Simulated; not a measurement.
# Charge state −1 of Al_Zn in ZnS (F-43m), part 2 of 2

Aim: the structure, spin and electronic states of Al_Zn in ZnS (F-43m) with charge −1. The model is a cell of 54 host atoms with 1 Zn taken out and 1 Al put in.

Plane-wave PAW DFT, r2SCAN; relaxation and single points of a defect supercell at fixed charge in a uniform background.

So far: The starting structure; Geometry, r2SCAN.

### Step 2. Geometry, r2SCAN (continued)

Level of this step: plane-wave PAW DFT, r2SCAN; relaxation of all atoms of a defect supercell at fixed charge in a uniform background; PAW set soft_1.

Step by step:

```csv
step,energy less that of the first step (eV),largest force component (eV/Å)
1,0.0000,0.8688
2,-0.5280,0.4344
3,-0.7588,0.2154
4,-0.7841,0.1359
5,-0.7940,0.0696
6,-0.7952,0.0345
7,-0.7964,0.0120
```

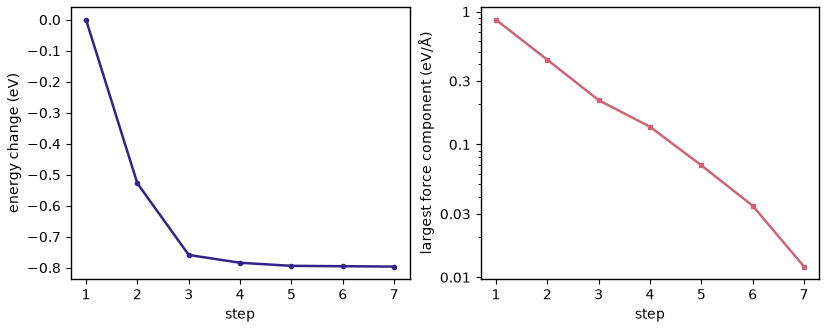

Energy and largest force along the relaxation.

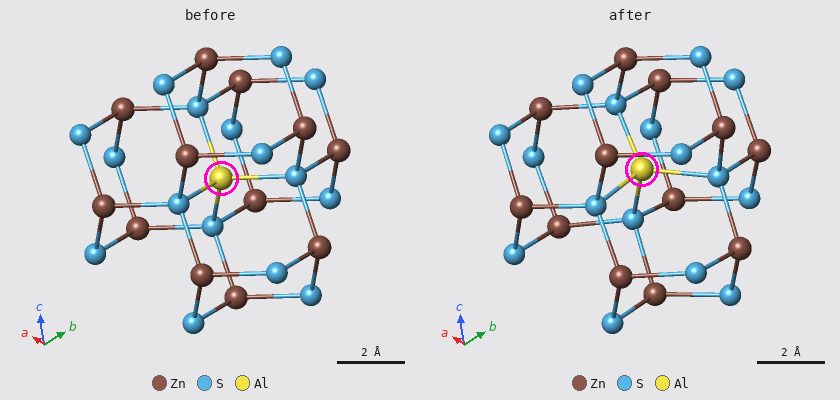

Before and after: the atoms that start within 5 Å of the centre. Al47, which moves most, is ringed if it is among them.

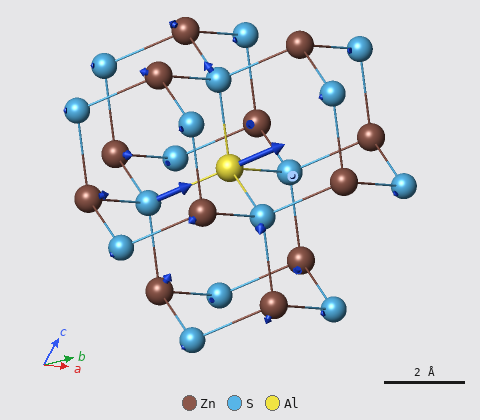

Displacements in the relaxation from the typed sites near the centre, exaggerated, the mean shift taken out; the longest in the cell stands for 0.41 Å.

The atoms that moved most (Å, from the sites as typed, ahead of the random displacement, the mean shift of all atoms taken out):

```csv
atom,dx,dy,dz,length
Al47,0.237,0.236,0.237,0.410
S22,0.182,0.182,0.182,0.315
S40,-0.094,0.029,0.029,0.103
S24,0.029,0.028,-0.094,0.103
S28,0.029,-0.092,0.029,0.101
Zn45,0.061,0.061,0.003,0.087
Zn29,0.003,0.061,0.060,0.086
Zn41,0.060,0.004,0.059,0.084
```

The largest force component ends at 0.0120 eV/Å, within the tolerance of 0.02 eV/Å. The energy fell by 0.80 eV, counted from the randomly displaced start.

Neighbours of Al47 at the end:

```csv
atom,distance (Å)
S28,2.325
S24,2.327
S40,2.327
S22,2.429
Zn11,3.473
Zn43,3.474
Zn53,3.476
Zn35,3.889
Zn51,3.890
Zn37,3.891
Zn5,3.891
Zn9,3.892
Zn25,3.892
```

### Step 3. Levels and charges at this geometry

Defect states can disperse in a cell of this size, so the energy is taken again at a 2×2×2 shifted mesh, on the relaxed structure. This run also reports how far each state near the gap is spread, and the spin density at the nuclei.

The sampling is now a 2×2×2 shifted mesh.

File qm1_M2.point/input.yaml:

```yaml
crystal:
  checkpoint: "../qm1_M2.relax.run"
  host: checkpoint
total_charge: -1
basis:
  ecutwfc: 500
  xc_grid: 2
hamiltonian:
  xc: r2scan
  pseudopotentials: { kind: paw, paw: { folder: soft_1 } }
kpoints:
  mp_grid: { grid: [2, 2, 2], shift: [0.5, 0.5, 0.5] }
magnetization:
  spin_polarized: true
  initial_magnetization: 2
  spin_locking: { lock_magnetization: hard }
scf:
  occupations: { method: fermi_dirac, width: 0.01 }
  max_iter: 80
output:
  forces: true
  eigenvalues: true
  charged_corrections:
    epsilon: 6.09
    static_epsilon: 9.21
    defect_position: [0.666667, 0.333333, 0.666667]
  eigenstates: { localisation: true }
  populations: true
  efg: {}
checkpoint:
  read: "../qm1_M2.relax.run"
  write: "../qm1_M2.point.run"
  compress: false
  write_wavefunctions: false
  write_every: 100000
```

The run is started by

```
dft run input.yaml --threads 8 --pin off --max-ram 15073MiB --backend cpu --events-out ev --progress --plain --runs-dir out
```

Numbers of over 12 decimals in the logs are rounded to 6 here.

Output:

```text
[...]
crystal.checkpoint: the structure is that of <dir>, a `relax` run, at its step 7: its result, under r2scan at a charge of -1 e; 54 atoms read, 0 with a starting moment; crystal.structure_sha256 for this input is
[...]
Crystal: 54 atoms, lattice volume = 1057.178 Å³
Basis set: ecut = 500 eV, 26813 PW (Γ), exchange–correlation on 180×180×180 points (8 copies of the dense FFT grid, shifted against one another)
Bands: 294, of which v1, the nominal top of the filled ones, is band 239 counted from 1 (238 counted from 0)
Symmetry: 1 space group operations
[...]
k-points: 4 of 8 (time reversal used)
[...]
Stability of the state it starts from, as read at its close in the collinear treatment: not read, because the mixer in use, unlike msr1, does not test its closes by its own steps (another_mixer); its run was given moments
Starting moments: Σ|m| = 2 μB on 54 of 54 sites; this step starts from the density that it was given
[...]
SCF iter  11: F=-111507.078082 eV  HF=-111507.078082 eV  |F-HF|=1.25e-8  |Δ(HF+E_count)|=   1.19e-7  Δρ=8.62e-7 (↑8.62e-7 ↓8.11e-7)  dr2=2.06e-8  dr2_τ=2.24e-10  dr2_m=3.06e-10  M=2.000 μB ∫|m|=2.038 μB  ethr=2.09e-11  ⟨swp⟩=18.5  Hψ=13684  notcnv=0
SCF 1 converged in 11 iterations: F = -111507.078082 eV  dr2 = 2.06e-8
[...]
this state was not tested for a lower state beside it, because the mixer in use, unlike msr1, does not test its closes by its own steps (another_mixer; see scf.mixing.algorithm and scf.lower_state_search)
SCF converged after 11 iterations
Magnetization: 2.0000 μB (240.0000 up, 238.0000 down)
Absolute magnetization: 2.0563 μB (∫|ρ↑−ρ↓|, with the PAW one-centre terms)
[...]
Per-site moments (μB) at R_I (Å): [(0.00537476, 0.961471), (0.017682, 0.956182), (0.0055716, 0.959229), [... 51 left out ...]
Free energy (F): -111507.078082 eV
[...]
Internal energy: -111507.076325 eV  (E = F + TS)
E sigma→0 (E₀):  -111507.077203 eV
Entropy (-TS):   -0.001757 eV (-0.033 meV/atom)
Fermi energy:    9.025897 (↑ 9.407910, ↓ 7.072580) eV
[...]
--- Forces (eV/Å), atoms counted from 1 ---
  atom   1  Zn     0.03080366     0.02041088     0.03032936
  atom   2  S      0.00731536     0.00476082     0.00586550
  [... 8 atoms left out ...]
  atom  11  Zn     0.02322453     0.00067844     0.00324763
  [... 10 atoms left out ...]
  atom  22  S     -0.09536289    -0.08612014    -0.09611746
  [... 1 atom left out ...]
  atom  24  S     -0.04192772    -0.04833540    -0.07580136
  [... 3 atoms left out ...]
  atom  28  S     -0.04259704    -0.08290401    -0.03698706
  atom  29  Zn    -0.01710836     0.03796761     0.03850277
  [... 10 atoms left out ...]
  atom  40  S     -0.07592918    -0.04801911    -0.04391082
  atom  41  Zn     0.04604631    -0.01629495     0.04616525
  [... 1 atom left out ...]
  atom  43  Zn     0.00251475    -0.00002069     0.02307944
  [... 1 atom left out ...]
  atom  45  Zn     0.03669202     0.03644870    -0.01729470
  [... 1 atom left out ...]
  atom  47  Al     0.08253909     0.09844947     0.08207831
  [... 7 atoms left out ...]
  max |Σ_I F_I| component: 1.70e-3 eV/Å
--- PAW observables at the nuclei: V_zz in 10²¹ V/m², potentials from the cell's mean, atoms counted from 1 ---
  [... 20 lines on atoms farther from the defect left out ...]
  atom  11  Zn V_zz =    +0.673573   η = 0.8604   by run symmetry: allowed
            electrostatic potential = -3942.411632 V   contact ρ = 169878.703336 e/Å³   contact ρ_s (e/Å³): all electrons +1.276072, valence +1.287328
  [... 20 lines on atoms farther from the defect left out ...]
  atom  22  S  V_zz =    +2.304925   η = 0.0114   by run symmetry: allowed
[...]
atom  24  S  V_zz =    +1.122334   η = 0.5705   by run symmetry: allowed
[...]
atom  28  S  V_zz =    +1.114861   η = 0.5844   by run symmetry: allowed
[...]
atom  29  Zn V_zz =    +1.184307   η = 0.2072   by run symmetry: allowed
[...]
atom  40  S  V_zz =    +1.121256   η = 0.5725   by run symmetry: allowed
[...]
atom  41  Zn V_zz =    +1.207549   η = 0.2016   by run symmetry: allowed
[...]
atom  43  Zn V_zz =    +0.669430   η = 0.8611   by run symmetry: allowed
[...]
atom  45  Zn V_zz =    +1.177429   η = 0.2109   by run symmetry: allowed
[...]
atom  47  Al V_zz =    -0.659386   η = 0.0304   by run symmetry: allowed
[...]
--- Charged-cell corrections in eV (Makov–Payne, q = -1.000 e, ε = 6.090 of the electrons, 9.210 with the ions) ---
[...]
E_corr1          = +0.335193  (monopole, q²α_M/2εL)
  F Makov-Payne    = n/a  (the rows are of the electrons' constant alone; dft place-levels tells what screens the charge)
[...]
--- Band table (eV; the first three rows and the last of 8) ---
[...]
[... further k-points left out ...]
--- Löwdin populations: 54 sites ---
  site symbol       q [e]    m [muB]
     0     Zn     10.6883     0.0135
     1      S      7.1383     0.0160
  [... 8 atoms left out ...]
    10     Zn     10.6892     0.0223
  [... 10 atoms left out ...]
    21      S      6.8996     0.0193
  [... 1 atom left out ...]
    23      S      6.8747     0.0605
  [... 3 atoms left out ...]
    27      S      6.8741     0.0602
    28     Zn     10.7060     0.0280
  [... 10 atoms left out ...]
    39      S      6.8747     0.0605
    40     Zn     10.7060     0.0280
  [... 1 atom left out ...]
    42     Zn     10.6892     0.0223
  [... 1 atom left out ...]
    44     Zn     10.7060     0.0280
  [... 1 atom left out ...]
    46     Al      2.8037     0.5424
  [... 7 atoms left out ...]
  spilling = 0.011380 (of n_electrons = 478.000000)
```

Wall time 3.6 min (8 threads of Arm Neoverse V2, shared host); peak memory 13 GiB; 25 min of CPU time.

In the SCF lines HF is the Harris–Foulkes energy and dr2 the Hartree energy of the density residual, in eV; the loop may stop once dr2 is under the threshold and the program's other checks hold. Hψ counts applications of the Hamiltonian.

Under r2SCAN at a 2×2×2 shifted mesh the largest force component on this structure is 0.10 eV/Å.

States next to the filling edge at the first k-point, on the run's own zero (eigenstates.tsv). The participation number counts the atoms that a state is spread over, of 54; bands count from 0.

```csv
spin,band,energy (eV),occupation,participation,largest share on,share
down,232,4.856,1.00,37.1,S52,0.04
down,233,4.966,1.00,43.8,S48,0.03
down,234,5.046,1.00,40.9,S2,0.04
down,235,5.046,1.00,40.9,S54,0.04
down,236,5.460,1.00,39.4,S8,0.04
down,237,5.460,1.00,39.4,S18,0.04
down,238,8.679,0.00,52.7,Al47,0.03
down,239,9.370,0.00,35.8,Al47,0.10
down,240,9.549,0.00,43.1,Al47,0.04
down,241,9.655,0.00,47.5,Zn21,0.04
down,242,9.710,0.00,35.5,Al47,0.08
up,234,5.024,1.00,40.8,S2,0.04
up,235,5.024,1.00,40.8,S54,0.04
up,236,5.438,1.00,39.2,S8,0.04
up,237,5.439,1.00,39.2,S18,0.04
up,238,8.299,1.00,12.4,Al47,0.24
up,239,8.807,1.00,37.5,Al47,0.09
up,240,9.431,0.09,49.7,Zn1,0.03
up,241,9.559,0.00,48.5,Zn21,0.04
up,242,9.631,0.00,30.7,Al47,0.10
up,243,9.633,0.00,30.8,Al47,0.09
up,244,9.652,0.00,37.0,Al47,0.07
```

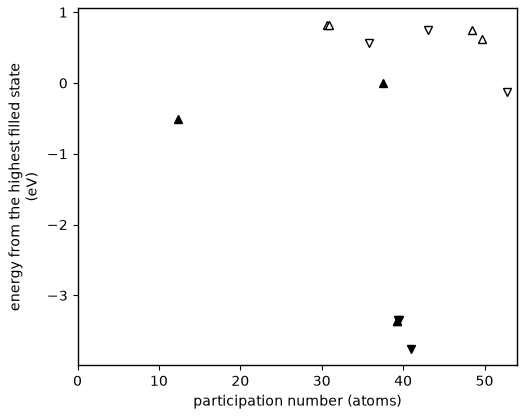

States next to the filling edge at the first k-point: energy against spread. Filled marks are occupied, open marks empty; triangles up and down are the spins.

Löwdin populations of the atoms near the centre, and their excess over far atoms of the same element, which can also hold differences between inequivalent host sites (the log counts sites from 0):

```csv
atom,distance from the centre (Å),electrons,excess
Al47,0.40,2.804,-
S22,2.03,6.900,-0.242
S24,2.42,6.875,-0.267
S40,2.42,6.875,-0.267
S28,2.42,6.874,-0.267
Zn41,3.73,10.706,0.014
Zn45,3.73,10.706,0.014
Zn29,3.73,10.706,0.014
```

The largest moments in the atoms' spheres: Al47 0.12, S40 0.05, S24 0.05, S28 0.05, S2 0.02, S16 0.02 μB.

Contact couplings A = (2/3) μ0 ge μB gN μN ρs / (2S h), for each element's most abundant magnetic isotope:

```csv
atom,isotope,distance from the centre (Å),contact spin density (e/Å³),A (MHz)
Al47,27Al,0.40,4.82,416.5
S40,33S,2.42,2.47,62.8
S24,33S,2.42,2.46,62.7
S28,33S,2.42,2.46,62.7
S22,33S,2.03,1.80,45.9
S34,33S,5.82,1.35,34.3
S4,33S,5.82,1.35,34.3
S20,33S,5.82,1.35,34.3
Zn41,67Zn,3.73,1.55,32.2
Zn29,67Zn,3.73,1.55,32.2
```

From the caveats of place-levels on the r2SCAN run of this state at a 2×2×2 shifted mesh, each cut to its opening words:

- charge −1 (2 μB): it parts from the run at its places by a charge that spreads by about 3 Å along one vector (1.6 Å or more is wide), by its potential at epsilon 6.09, taken for [...]
- charge −1 (2 μB): its moments are held at its close (magnetization.spin_locking), by a field of 0.365 eV a Bohr magneton, and its energy and levels are of the state that this [...]
- charge −1 (2 μB): flagged: stability check not made

### Step 4. Summary of results

```
charge                                                                 : −1
total moment                                                           : 2.00 μB, locked in the input
energy over the lowest state of this charge, uncorrected               : 0.11 eV
energy gained in the first finished relaxation of this state as set up : 0.80 eV, from the randomly displaced start
largest displacement from the ideal sites                              : 0.41 Å
neighbours of Al47                                                     : S 2.33, S 2.33, S 2.33, S 2.43, Zn 3.47, Zn 3.47, Zn 3.48 Å
move of Al47 off its site                                              : 0.41 Å
states at the filling edge                                             : filled in part
```

At charge −1 the cell relaxes by 0.80 eV from its start (a figure that depends in part on that start) in its first finished relaxation; after the last one (r2SCAN) atoms stand up to 0.41 Å from the ideal sites. place-levels (r2SCAN) holds charge −1 at 0 μB (lowest) and 2 μB (0.12 eV over the lowest), and puts (0/−1) at 2.70 eV (with band filling) (no change of the lowest state) above the valence top, with a gap of 2.70 eV. Another run of this charge, with another spin or start, lies 0.11 eV lower under r2SCAN at a 2×2×2 shifted mesh, a margin that sampling or further relaxation can turn. The energy fell by 0.796 eV from the randomly displaced start; against the sites as typed, Al47 ends farthest off, by 0.41 Å, once the mean shift is taken out. Under r2SCAN at a 2×2×2 shifted mesh, some levels at the filling edge are filled in part, under a smearing of 0.01 eV. Under r2SCAN the spin or a carrier reads as spread out; as far as it is, those hyperfine couplings shrink as the cell grows and aren't those of a centre alone. What this leaves open: r2SCAN makes the gap too small and tends to spread out bound carriers.

[Logs are printed without paths, hosts, clocks, repeated set-up lines and the standing remarks that a program may print on its own settings, such as how far it seeks lower states.]

[Hosts, paths, dates, database ids (printed as entryN), source tags and the programs' standing remarks are cut or masked in the printed files.]

[A defect's name tells the site on which it was built; relaxed atoms can leave that site.]

[For some hosts the program warned that the k-mesh of the response run may be too coarse for force constants and the static dielectric constant; such warnings are not shown here.]
